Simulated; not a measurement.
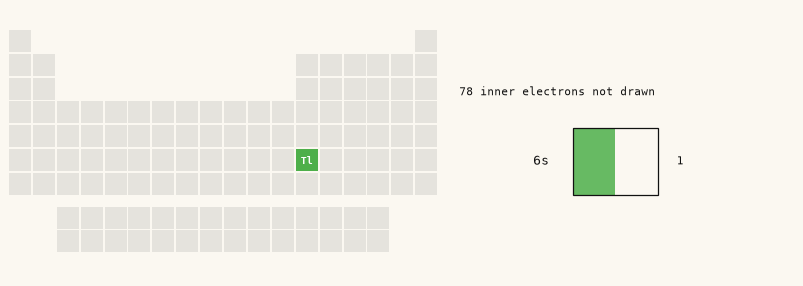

Left, the place of thallium in the periodic table; right, the outer shells as the input fills them: a box for each of the 2l + 1 orbitals, shaded by the share of the shell that is filled, with the electron count at the right.

# Atomic calculation for Tl²⁺

The thallium ion Tl²⁺ in the configuration [Xe] 4f14 5d10 6s1. Computed at this level: Dirac Kohn-Sham, PBEsol, spin-unpolarised, spherical densities, finite nucleus (the in-house radial solver).

## Input file
```
Z 81
configuration [Xe] 4f14 5d10 6s1
relativity Dirac
functional pbe_sol,pbe_sol
spin unpolarised
j_filling energy
nucleus finite rms 5.4759 fm
c 137.035999084
```

Energies in input and log are in hartree, lengths in bohr (the nuclear radius in fm).

Hardware: 1 CPU thread, shared host.

## Log
```
1s1/2   1   2.0000       -3139.17548225
2s1/2   1   2.0000        -559.05229366
2p1/2   1   2.0000        -536.91905811
2p3/2   1   4.0000        -461.05728139
3s1/2   1   2.0000        -133.92165388
3p1/2   1   2.0000        -123.88565766
3p3/2   1   4.0000        -107.02266928
3d3/2   1   4.0000         -90.36764346
3d5/2   1   6.0000         -86.76476286
4s1/2   1   2.0000         -30.38454487
4p1/2   1   2.0000         -26.05277521
4p3/2   1   4.0000         -21.94941878
4d3/2   1   4.0000         -14.85712885
4d5/2   1   6.0000         -14.09139909
4f5/2   1   6.0000          -4.93281266
4f7/2   1   8.0000          -4.76375546
5s1/2   1   2.0000          -5.45746409
5p1/2   1   2.0000          -4.00082124
5p3/2   1   4.0000          -3.25531685
5d3/2   1   4.0000          -1.26977968
5d5/2   1   6.0000          -1.18674936
6s1/2   1   1.0000          -0.93366255
Etot -20277.081954217934
Ekin 23473.00163242104
Encl -51172.89948943448
Eh 7798.643066669045
Exc -375.8271638735416
err 5.564284599640876e-10
it 15
```

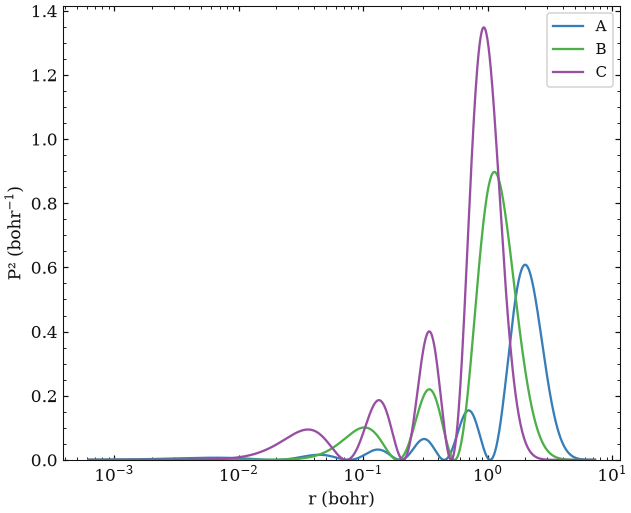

The radial probability densities P² (large components) of 5d5/2, 6s and 5p3/2. A is 6s; B is 5d5/2; C is 5p3/2. 5p3/2: outer maximum at 0.928 bohr, ⟨r⟩ = 1.04 bohr, 3 nodes, eigenvalue −88.6 eV; 5d5/2: outer maximum at 1.13 bohr, ⟨r⟩ = 1.38 bohr, 2 nodes, eigenvalue −32.3 eV; 6s: outer maximum at 2.00 bohr, ⟨r⟩ = 2.26 bohr, 5 nodes, eigenvalue −25.4 eV.

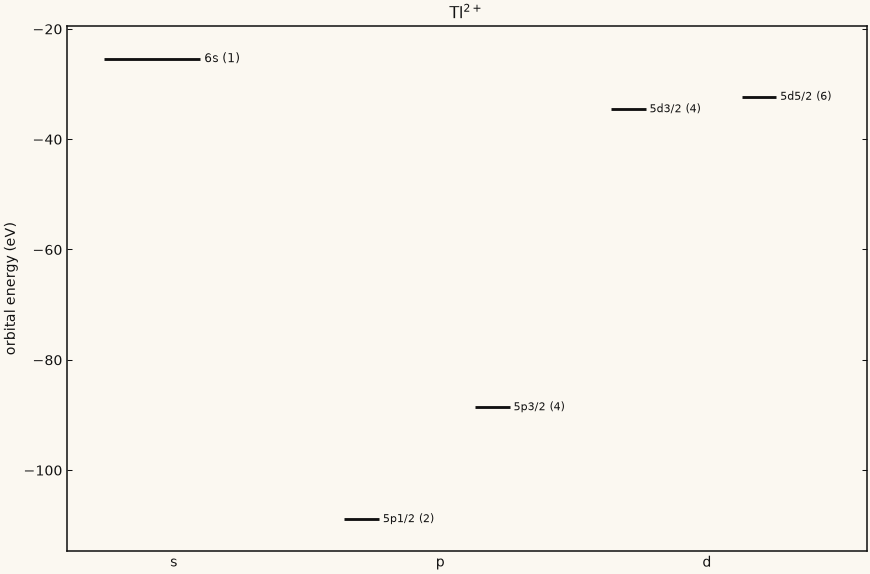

The outer levels are drawn by angular momentum (occupations in brackets, the lower j at the left of each column). The highest occupied level is 6s at −25.4 eV. From the top down the occupied levels run 6s (−25.4 eV), 5d5/2 (−32.3 eV), 5d3/2 (−34.6 eV), 5p3/2 (−88.6 eV), 5p1/2 (−108.9 eV). Spin-orbit splittings: 5d 2.26 eV, 5p 20.3 eV. The measured ionisation energy (NIST) is 29.9 eV; minus the highest level, 25.4 eV, lies 15 % below it, as is usual for a semilocal functional, whose potential decays too fast.

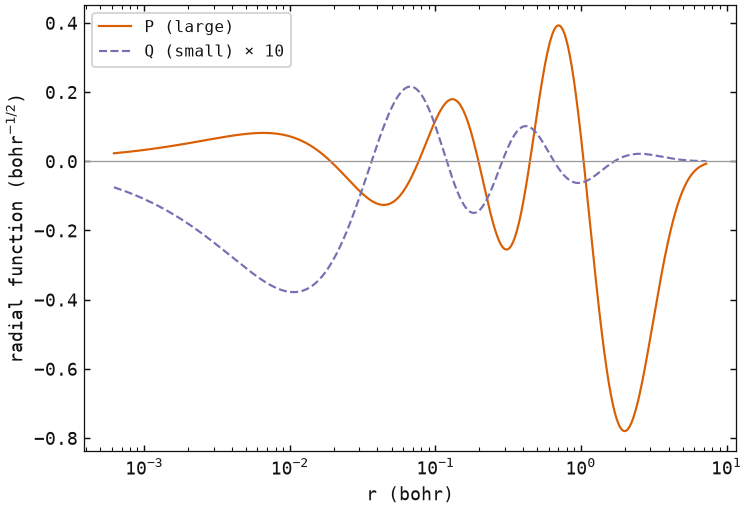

The large and small radial components of one occupied spinor. It is 6s1/2. The spinor has κ = −1: the large component has l = 0 and 5 radial nodes (r = 0.0191, 0.0768, 0.198, 0.446 and 1.04 bohr), the small one has l = 1. The small component carries 0.010 % of the norm; ⟨r⟩ = 2.26 bohr and the eigenvalue is −25.4 eV. The nodes of P give n − l − 1 and its extent picks the shell; Q has as many nodes as P for κ < 0 and one more for κ > 0.

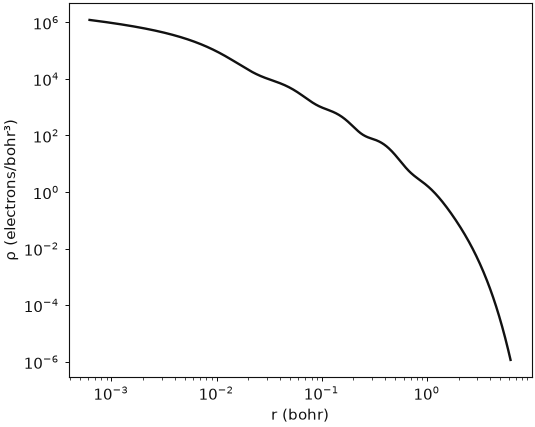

The electron density ρ(r) on a logarithmic scale. The density falls from 1.2×10⁶ electrons/bohr³ at the inner end (r = 0.00062 bohr) to 0.001 at r = 3.60 bohr, a common measure of the size of an atom or ion. The highest occupied orbital, 6s (⟨r⟩ = 2.26 bohr, −25.4 eV), is also the most diffuse and sets the fall-off far out: over the last part drawn ln ρ falls by 2.6 per bohr, against 2√(−2ε) = 2.7 for the pure exponential. The steps in the slope mark the shells; the radial density has its minima at 0.022, 0.090 and 0.26 bohr.

## Results in brief

- outcome: converged
- total energy: −20277.0820 hartree
- kinetic energy: 23473.0016 hartree
- electron–nucleus energy: −51172.8995 hartree
- Hartree energy: 7798.6431 hartree
- exchange–correlation energy: −375.827164 hartree
- radius at density 0.001 e/bohr³: 3.60 bohr
- SCF iterations: 15

Cost: the run behind this needed 0.22 s on one thread (processor not recorded).
